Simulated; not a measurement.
# Neighbours in CuP₄Se₄I, shell by shell

CuP₄Se₄I (space group Cmce, No. 64), with a = 14.706 Å, b = 11.948 Å and c = 12.341 Å. The picture shows the structure after relaxing cell and atoms with PBEsol.

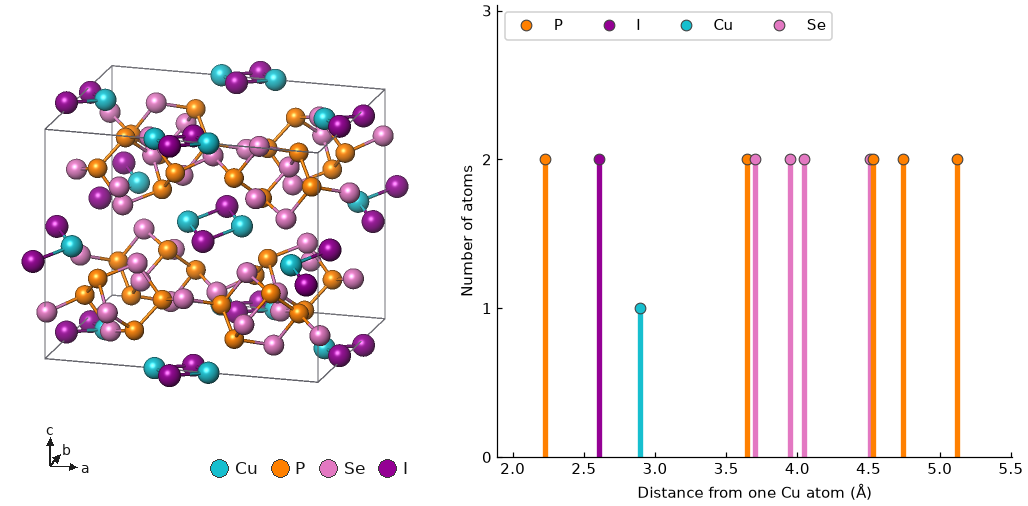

Counting outward from one Cu, the atoms come in shells: 2 P at 2.23 Å, 2 I at 2.60 Å, 1 Cu at 2.90 Å and 2 P at 3.65 Å. A pair distribution function has its peaks at these distances, each broadened by the atoms' motion. The nearest other Cu atoms lie 2.90 Å away, 1.30 times as far as the first shell.

| distance (Å) | element | atoms |
| --- | --- | --- |
| 2.226 | P | 2 |
| 2.604 | I | 2 |
| 2.897 | Cu | 1 |
| 3.648 | P | 2 |
| 3.703 | Se | 2 |
| 3.949 | Se | 2 |
| 4.046 | Se | 2 |
| 4.508 | Se | 2 |
| 4.533 | P | 2 |
| 4.743 | P | 2 |
| 5.118 | P | 2 |

The structure is taken as given: this run doesn't tell whether it is the form that the compound takes at room conditions.

Cost of the run (cell relaxation, PBEsol, CuP4Se4I, 40 atoms, k-mesh 2×2×2, cutoff 420 eV): 9.7 min of wall time on 4 threads of Arm Neoverse V1, shared host.
